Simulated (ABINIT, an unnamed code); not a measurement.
# HgS (Cinnabar): G0W0 on several meshes in ABINIT

How does the mesh move the gap of HgS (Cinnabar)?

Program: ABINIT 10.8.3. Level of theory: PBE and many-body steps on it, plane waves. Results are calculated unless marked as measured.

### 1. The structure

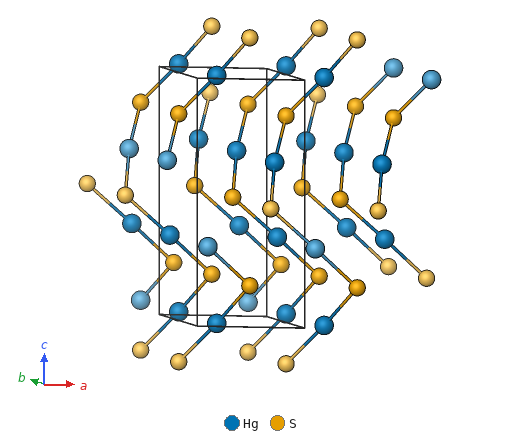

The starting structure, seen slightly off an axis (mercury blue, sulfur orange). 2×2×1 cells are drawn. Some periodic images of atoms are drawn too.

Coordinates:

```cif
data_structure
_symmetry_space_group_name_H-M 'P 1'
_symmetry_Int_Tables_number 1
_cell_length_a 4.1450
_cell_length_b 4.1450
_cell_length_c 9.4960
_cell_angle_alpha 90.000
_cell_angle_beta 90.000
_cell_angle_gamma 120.000
_cell_volume 141.29
loop_
_atom_site_label
_atom_site_type_symbol
_atom_site_fract_x
_atom_site_fract_y
_atom_site_fract_z
_atom_site_occupancy
Hg1 Hg 0.71980 0.00000 0.66667 1
Hg2 Hg 0.00000 0.71980 0.33333 1
Hg3 Hg 0.28020 0.28020 0.00000 1
S4 S 0.48890 0.00000 0.16667 1
S5 S 0.00000 0.48890 0.83333 1
S6 S 0.51110 0.51110 0.50000 1
```

The cell and positions come from the Crystallography Open Database and are kept as given unless a step says otherwise. Spin-orbit coupling is left out unless a step names it.

### 2. Empty states on the mesh, 3×3×2 mesh, 506 bands

This step: ABINIT 10.8.3; DFT, PBE, plane waves, norm-conserving pseudopotentials.

The sums over transitions need many empty states on a uniform mesh; this step solves for them.

run.abi reads:

```
acell 3*1.0 Angstrom
rprim 
  4.145000000008 -0.000000000002 0.000000000000
  -2.072500000002 3.589675298694 0.000000000000
  0.000000000000 0.000000000000 9.496000000000
ntypat 2
znucl 80 16
natom 6
typat 1 1 1 2 2 2
xred 
  0.719800000000 0.000000000000 0.666666666667
  0.000000000000 0.719800000000 0.333333333333
  0.280200000000 0.280200000000 0.000000000000
  0.488900000000 0.000000000000 0.166666666667
  0.000000000000 0.488900000000 0.833333333333
  0.511100000000 0.511100000000 0.500000000000
pp_dirpath "pseudos"
pseudos "Hg.upf, S.upf"
ecut 29
ngkpt 3 3 2
nshiftk 1
shiftk 0 0 0
kptopt 1
chksymbreak 0
iscf -2
irdden 1
istwfk *1
nband 506
nbdbuf 46
tolwfr 1e-09
nstep 60
prtvol 0
indata_prefix "in"
outdata_prefix "out"
tmpdata_prefix "tmp"
```

Command:

```console
> OMP_NUM_THREADS=1 mpirun -n 8 abinit run.abi > log
```

Numbers of over 12 decimals in the logs are rounded to 6 here.

The program printed:

```text
.Version 10.8.3 of ABINIT. v10.8.2 released Aug 2026.

 Symmetries : space group P3_2 2 1 (#154); Bravais hP (primitive hexag.)
[... echo of the input left out ...]
== DATASET  1 ==================================================================
-   mpi_nproc: 8, omp_nthreads: 1 (-1 if OMP is not activated)
-    --> not optimal distribution: autoparal keyword recommended in input file <--

--- !DatasetInfo
iteration_state: {dtset: 1, }
dimensions: {natom: 6, nkpt: 6, mband: 506, nsppol: 1, nspinor: 1, nspden: 1, mpw: 7195, }
cutoff_energies: {ecut:  29.0, pawecutdg:  -1.0, }
[...]
4.47357    4.47357    4.49967    4.50285    4.50949    4.50953    4.51933    4.53512
   4.55020    4.55068    4.55802    4.55878    4.57137    4.57281    4.57646    4.58954
   4.60453    4.60634
 prteigrs : prtvol=0 or 1, do not print more k-points.

== END DATASET(S) ==============================================================
================================================================================

 -outvars: echo values of variables after computation  --------
            nband         506
             nkpt           6
          spgroup         154
 [... the other variables as echoed above ...]

 Calculation completed.
```

The job ended after 4.6 min (8 MPI ranks of Arm Neoverse V2, shared host; peak memory 0.97 GiB; 36 min of CPU time).

This step gave:

```
gap                                                           : 1.441 eV
k of the valence top                                          : 0, 0, 0
k of the conduction bottom                                    : 0, 0, 0
least direct gap                                              : 1.441 eV
k points computed                                             : 6
lowest point of the top converged band, above the valence top : 110.6524 eV
```

On this mesh the gap is 1.441 eV.

The density comes from a self-consistent run that is not shown.

### 3. Screening, 3×3×2 mesh, 211 bands, screening to 141.5 eV

The RPA dielectric matrix is built and inverted for each q.

This step: RPA screening on PBE, plane waves, norm-conserving pseudopotentials.

run.abi: that of step 2 with these lines changed.

```diff
@@ -24,10 +24,11 @@
 chksymbreak 0
-iscf -2
-irdden 1
 istwfk *1
-nband 506
-nbdbuf 46
-tolwfr 1e-09
-nstep 60
-prtvol 0
+occopt 1
+irdwfk 1
+optdriver 3
+nband 211
+ecuteps 5.2
+inclvkb 2
+awtr 1
+symchi 1
 indata_prefix "in"
```

The program printed:

```text
.Version 10.8.3 of ABINIT. v10.8.2 released Aug 2026.

 Symmetries : space group P3_2 2 1 (#154); Bravais hP (primitive hexag.)
[... echo of the input left out ...]
== DATASET  1 ==================================================================
-   mpi_nproc: 8, omp_nthreads: 1 (-1 if OMP is not activated)

--- !DatasetInfo
iteration_state: {dtset: 1, }
dimensions: {natom: 6, nkpt: 6, mband: 211, nsppol: 1, nspinor: 1, nspden: 1, mpw: 7195, }
cutoff_energies: {ecut:  29.0, pawecutdg:  -1.0, }
electrons: {nelect:   7.80000000E+01, charge:   0.00000000E+00, occopt:   1.00000000E+00, tsmear:   1.00000000E-02, }

 SCREENING: Calculation of the susceptibility and dielectric matrices

 Based on a program developped by R.W. Godby, V. Olevano, G. Onida, and L. Reining.
 Incorporated in ABINIT by V. Olevano, G.-M. Rignanese, and M. Torrent.
.Using double precision arithmetic ; gwpc =  8

[... cell and pseudopotentials left out ...]
--------------------------------------------------------------------------------

 ==== K-mesh for the wavefunctions ====
 Number of points in the irreducible wedge :     6
[... list of points left out ...]
 Together with  6 symmetry operations and time-reversal symmetry
 yields    18 points in the full Brillouin Zone.

 ==== Q-mesh for the screening function ====
 Number of points in the irreducible wedge :     6
[... list of points left out ...]
 Together with  6 symmetry operations and time-reversal symmetry
 yields    18 points in the full Brillouin Zone.

 setmesh: FFT mesh size selected  =    27x   27x   72
          total number of points  =        52488

 vcoul_init : cutoff-mode = AUXILIARY_FUNCTION
 q-points for optical limit:   1
     1)      0.000010    0.000020    0.000030

- screening: taking advantage of time-reversal symmetry
- Maximum band index for partially occupied states nbvw = 39
- Remaining bands to be divided among processors   nbcw = 172
- Number of bands treated by each node ~21

 Number of electrons calculated from density =   78.0000; Expected =   78.0000
 average of density, n =  0.081805
 r_s =    1.4290
 omega_plasma =   27.5895 [eV]

 calculating chi0 at frequencies [eV] :
  1    0.000000E+00    0.000000E+00
  2    0.000000E+00    2.758954E+01

--------------------------------------------------------------------------------
  q-point number  1        q = ( 0.000000, 0.000000, 0.000000) [r.l.u.]
--------------------------------------------------------------------------------
[... chi0 elements left out ...]
 For q-point:  0.000010 0.000020 0.000030
  dielectric constant =   8.5200
  dielectric constant without local fields =   9.9005

  Average fulfillment of the sum rule on Im[epsilon] for q-point    1 :     70.12  [%]
[... wings left out ...]
  q-point number  2        q = ( 0.333333, 0.000000, 0.000000) [r.l.u.]
--------------------------------------------------------------------------------
[... chi0 elements left out ...]
  Average fulfillment of the sum rule on Im[epsilon] for q-point    2 :     71.57  [%]

 [... 4 further q-points ...]
```

Run time: 1.8 min. Hardware: 8 MPI ranks; peak memory 3.9 GiB.

This step gave:

* ε∞ with local fields, on this mesh, along the program's q direction: 8.52
* the same without local fields: 9.900
* plasma frequency: 27.59 eV
* plane waves in the screening matrix: 493

Local fields lower ε∞ by 14 %. On a Γ-centred mesh this coarse the value itself is usually too large, while a short band sum pulls it down.

### 4. 3×3×2

The self-energy is evaluated for the states that the input lists, and the levels follow from it, in one-shot runs by the linearised quasiparticle equation.

This step: G0W0 on PBE, plane waves, norm-conserving pseudopotentials.

run.abi: that of step 3 with these lines changed.

```diff
@@ -27,8 +27,15 @@
 irdwfk 1
-optdriver 3
+optdriver 4
 nband 211
+gwcalctyp 0
+ecutsigx 29
+symsigma 1
+nkptgw 1
+kptgw 
+  0.0000000000 0.0000000000 0.0000000000
+bdgw 
+  38 42
 ecuteps 5.2
-inclvkb 2
-awtr 1
-symchi 1
+irdscr 1
+ppmodel 1
 indata_prefix "in"
```

The program printed:

```text
.Version 10.8.3 of ABINIT. v10.8.2 released Aug 2026.

 Symmetries : space group P3_2 2 1 (#154); Bravais hP (primitive hexag.)
[... echo of the input left out ...]
== DATASET  1 ==================================================================
-   mpi_nproc: 8, omp_nthreads: 1 (-1 if OMP is not activated)

--- !DatasetInfo
iteration_state: {dtset: 1, }
dimensions: {natom: 6, nkpt: 6, mband: 211, nsppol: 1, nspinor: 1, nspden: 1, mpw: 7195, }
cutoff_energies: {ecut:  29.0, pawecutdg:  -1.0, }
electrons: {nelect:   7.80000000E+01, charge:   0.00000000E+00, occopt:   1.00000000E+00, tsmear:   1.00000000E-02, }

 SIGMA: Calculation of the GW corrections

 Based on a program developped by R.W. Godby, V. Olevano, G. Onida, and L. Reining.
 Incorporated in ABINIT by V. Olevano, G.-M. Rignanese, and M. Torrent.
.Using double precision arithmetic ; gwpc =  8

[... cell and pseudopotentials left out ...]
--------------------------------------------------------------------------------

 ==== K-mesh for the wavefunctions ====
 Number of points in the irreducible wedge :     6
[... list of points left out ...]
 Together with  6 symmetry operations and time-reversal symmetry
 yields    18 points in the full Brillouin Zone.

 ==== Q-mesh for screening function ====
 Number of points in the irreducible wedge :     6
[... list of points left out ...]
 Together with  6 symmetry operations and time-reversal symmetry
 yields    18 points in the full Brillouin Zone.

 vcoul_init : cutoff-mode = AUXILIARY_FUNCTION
 q-points for optical limit:   1
     1)      0.000010    0.000020    0.000030
 setmesh: FFT mesh size selected  =    36x   36x   90
          total number of points  =       116640

 Number of electrons calculated from density =   78.0000; Expected =   78.0000
 average of density, n =  0.081805
 r_s =    1.4290
 omega_plasma =   27.5895 [eV]

 === KS Band Gaps ===
  >>>> For spin  1
   Minimum direct gap =   1.4408 [eV], located at k-point      :   0.0000  0.0000  0.0000
   Fundamental gap    =   1.4408 [eV], Top of valence bands at :   0.0000  0.0000  0.0000
                                       Bottom of conduction at :   0.0000  0.0000  0.0000
 SIGMA fundamental parameters:
 PLASMON POLE MODEL  1
 number of plane-waves for SigmaX                 7195
 number of plane-waves for SigmaC and W            493
 number of plane-waves for wavefunctions          7195
 number of bands                                   211
 number of independent spin polarizations            1
 number of spinorial components                      1
 number of k-points in IBZ                           6
 number of q-points in IBZ                           6
 number of symmetry operations                       6
 number of k-points in BZ                           18
 number of q-points in BZ                           18
 number of frequencies for dSigma/dE                 9
 frequency step for dSigma/dE [eV]                0.25
 number of omega for Sigma on real axis              0
 max omega for Sigma on real axis  [eV]           0.00
 zcut for avoiding poles [eV]                     0.10

 EPSILON^-1 parameters (SCR file):
 dimension of the eps^-1 matrix on file            493
 dimension of the eps^-1 matrix used               493
 number of plane-waves for wavefunctions          7195
 number of bands                                   211
 number of q-points in IBZ                           6
 number of frequencies                               2
 number of real frequencies                          1
 number of imag frequencies                          1

 matrix elements of self-energy operator (all in [eV])

 Perturbative Calculation

--- !SelfEnergy_ee
iteration_state: {dtset: 1, }
kpoint     : [   0.000,    0.000,    0.000, ]
spin       : 1
KS_gap     :    1.441
QP_gap     :    2.303
Delta_QP_KS:    0.862
data: !SigmaeeData |
     Band     E0 <VxcDFT>   SigX SigC(E0)      Z dSigC/dE  Sig(E)    E-E0       E
       38   5.528 -14.925 -17.528   2.276   0.789  -0.267 -15.183  -0.258   5.270
       39   5.528 -14.925 -17.528   2.276   0.789  -0.267 -15.183  -0.258   5.270
       40   6.969 -14.971 -11.802  -2.419   0.806  -0.240 -14.366   0.605   7.574
       41   8.914 -11.785  -7.668  -3.507   0.818  -0.222 -11.286   0.500   9.413
       42   8.914 -11.785  -7.668  -3.507   0.818  -0.222 -11.286   0.500   9.413

== END DATASET(S) ==============================================================
================================================================================

 -outvars: echo values of variables after computation  --------
           etotal      0.0000000000E+00
            nband         211
             nkpt           6
          spgroup         154
 [... the other variables as echoed above ...]

 Calculation completed.
```

It took 11 s on 8 MPI ranks; peak memory 2.4 GiB; 88 s of CPU time.

Numbers from this step:

- G0W0 gap on the points computed: 2.304 eV
- starting gap on the mesh: 1.441 eV
- k of the valence top: 0, 0, 0
- k of the conduction bottom: 0, 0, 0
- Z at the valence top: 0.789
- Z at the conduction bottom: 0.806
- least direct G0W0 gap on the computed points: 2.304 eV

The gap on the mesh goes from 1.44 eV to 2.30 eV, a correction of +0.86 eV.

### 5. Empty states on the mesh, 3×3×1 mesh, 231 bands

This step: DFT, PBE, plane waves, norm-conserving pseudopotentials.

run.abi: that of step 4 with these lines changed.

```diff
@@ -19,3 +19,3 @@
 ecut 29
-ngkpt 3 3 2
+ngkpt 3 3 1
 nshiftk 1
@@ -24,18 +24,10 @@
 chksymbreak 0
+iscf -2
+irdden 1
 istwfk *1
-occopt 1
-irdwfk 1
-optdriver 4
-nband 211
-gwcalctyp 0
-ecutsigx 29
-symsigma 1
-nkptgw 1
-kptgw 
-  0.0000000000 0.0000000000 0.0000000000
-bdgw 
-  38 42
-ecuteps 5.2
-irdscr 1
-ppmodel 1
+nband 231
+nbdbuf 20
+tolwfr 1e-09
+nstep 60
+prtvol 0
 indata_prefix "in"
```

The program printed:

```text
.Version 10.8.3 of ABINIT. v10.8.2 released Aug 2026.

 Symmetries : space group P3_2 2 1 (#154); Bravais hP (primitive hexag.)
[... echo of the input left out ...]
== DATASET  1 ==================================================================
-   mpi_nproc: 8, omp_nthreads: 1 (-1 if OMP is not activated)
-    --> not optimal distribution: autoparal keyword recommended in input file <--

--- !DatasetInfo
iteration_state: {dtset: 1, }
dimensions: {natom: 6, nkpt: 3, mband: 231, nsppol: 1, nspinor: 1, nspden: 1, mpw: 7195, }
cutoff_energies: {ecut:  29.0, pawecutdg:  -1.0, }
[...]
2.35316    2.39240    2.39240    2.39284    2.40558    2.40558    2.41711    2.43689
   2.43689    2.44349    2.44349    2.44724    2.46461    2.50190    2.50357    2.50359
   2.52933    2.52949    2.53524    2.53585    2.54160    2.55286    2.56655
 prteigrs : prtvol=0 or 1, do not print more k-points.

== END DATASET(S) ==============================================================
================================================================================

 -outvars: echo values of variables after computation  --------
            nband         231
             nkpt           3
          spgroup         154
 [... the other variables as echoed above ...]

 Calculation completed.
```

Elapsed: 77 s, on 8 MPI ranks; peak memory 0.69 GiB; 10 min of CPU time.

Numbers from this step:

```
gap                                                           : 1.441 eV
k of the valence top                                          : 0, 0, 0
k of the conduction bottom                                    : 0, 0, 0
least direct gap                                              : 1.441 eV
k points computed                                             : 3
lowest point of the top converged band, above the valence top : 58.5692 eV
```

On this mesh the gap is 1.441 eV.

### 6. Screening, 3×3×1 mesh, 211 bands, screening to 141.5 eV

This step: RPA screening on PBE, plane waves, norm-conserving pseudopotentials.

run.abi: that of step 5 with these lines changed.

```diff
@@ -24,10 +24,11 @@
 chksymbreak 0
-iscf -2
-irdden 1
 istwfk *1
-nband 231
-nbdbuf 20
-tolwfr 1e-09
-nstep 60
-prtvol 0
+occopt 1
+irdwfk 1
+optdriver 3
+nband 211
+ecuteps 5.2
+inclvkb 2
+awtr 1
+symchi 1
 indata_prefix "in"
```

The program printed:

```text
.Version 10.8.3 of ABINIT. v10.8.2 released Aug 2026.

 Symmetries : space group P3_2 2 1 (#154); Bravais hP (primitive hexag.)
[... echo of the input left out ...]
== DATASET  1 ==================================================================
-   mpi_nproc: 8, omp_nthreads: 1 (-1 if OMP is not activated)

--- !DatasetInfo
iteration_state: {dtset: 1, }
dimensions: {natom: 6, nkpt: 3, mband: 211, nsppol: 1, nspinor: 1, nspden: 1, mpw: 7195, }
cutoff_energies: {ecut:  29.0, pawecutdg:  -1.0, }
electrons: {nelect:   7.80000000E+01, charge:   0.00000000E+00, occopt:   1.00000000E+00, tsmear:   1.00000000E-02, }

 SCREENING: Calculation of the susceptibility and dielectric matrices

 Based on a program developped by R.W. Godby, V. Olevano, G. Onida, and L. Reining.
 Incorporated in ABINIT by V. Olevano, G.-M. Rignanese, and M. Torrent.
.Using double precision arithmetic ; gwpc =  8

[... cell and pseudopotentials left out ...]
--------------------------------------------------------------------------------

 ==== K-mesh for the wavefunctions ====
 Number of points in the irreducible wedge :     3
[... list of points left out ...]
 Together with  6 symmetry operations and time-reversal symmetry
 yields     9 points in the full Brillouin Zone.

 ==== Q-mesh for the screening function ====
 Number of points in the irreducible wedge :     3
[... list of points left out ...]
 Together with  6 symmetry operations and time-reversal symmetry
 yields     9 points in the full Brillouin Zone.

 setmesh: FFT mesh size selected  =    27x   27x   72
          total number of points  =        52488

 vcoul_init : cutoff-mode = AUXILIARY_FUNCTION
 q-points for optical limit:   1
     1)      0.000010    0.000020    0.000030

- screening: taking advantage of time-reversal symmetry
- Maximum band index for partially occupied states nbvw = 39
- Remaining bands to be divided among processors   nbcw = 172
- Number of bands treated by each node ~21

 Number of electrons calculated from density =   78.0000; Expected =   78.0000
 average of density, n =  0.081805
 r_s =    1.4290
 omega_plasma =   27.5895 [eV]

 calculating chi0 at frequencies [eV] :
  1    0.000000E+00    0.000000E+00
  2    0.000000E+00    2.758954E+01

--------------------------------------------------------------------------------
  q-point number  1        q = ( 0.000000, 0.000000, 0.000000) [r.l.u.]
--------------------------------------------------------------------------------
[... chi0 elements left out ...]
 For q-point:  0.000010 0.000020 0.000030
  dielectric constant =   8.5916
  dielectric constant without local fields =  10.0061

  Average fulfillment of the sum rule on Im[epsilon] for q-point    1 :     70.08  [%]
[... wings left out ...]
  q-point number  2        q = ( 0.333333, 0.000000, 0.000000) [r.l.u.]
--------------------------------------------------------------------------------
[... chi0 elements left out ...]
  Average fulfillment of the sum rule on Im[epsilon] for q-point    2 :     71.51  [%]

 [... 1 further q-points ...]
```

The job ended after 39 s (8 MPI ranks; peak memory 2.5 GiB).

Numbers from this step:

| Property | Result |
| --- | --- |
| ε∞ with local fields, on this mesh, along the program's q direction | 8.592 |
| the same without local fields | 10.01 |
| plasma frequency | 27.59 eV |
| plane waves in the screening matrix | 493 |

[end of part 1 of 2]

[Paths, hosts, dates, memory and timing lines, banners, echoed tables and standing remarks are left out of the program output.]

[Logs are printed without paths, hosts, clocks, repeated set-up lines and the standing remarks that a program may print on its own settings, such as how far it seeks lower states.]

[Runs of the session that timed out or met a known fault of the program may be left out.]

[Hosts, paths, dates, database ids (printed as entryN), source tags and the programs' standing remarks are cut or masked in the printed files.]

[G0W0 gaps are taken among the corrected bands and points alone; a level outside them can change the order at an edge.]

[Where the unnamed code stands beside ABINIT at settings called matched, ABINIT's density can come from a denser mesh and the files from another edition; pairs whose starting gaps differed by over 0.03 eV were left out, so agreement reads better than it is.]
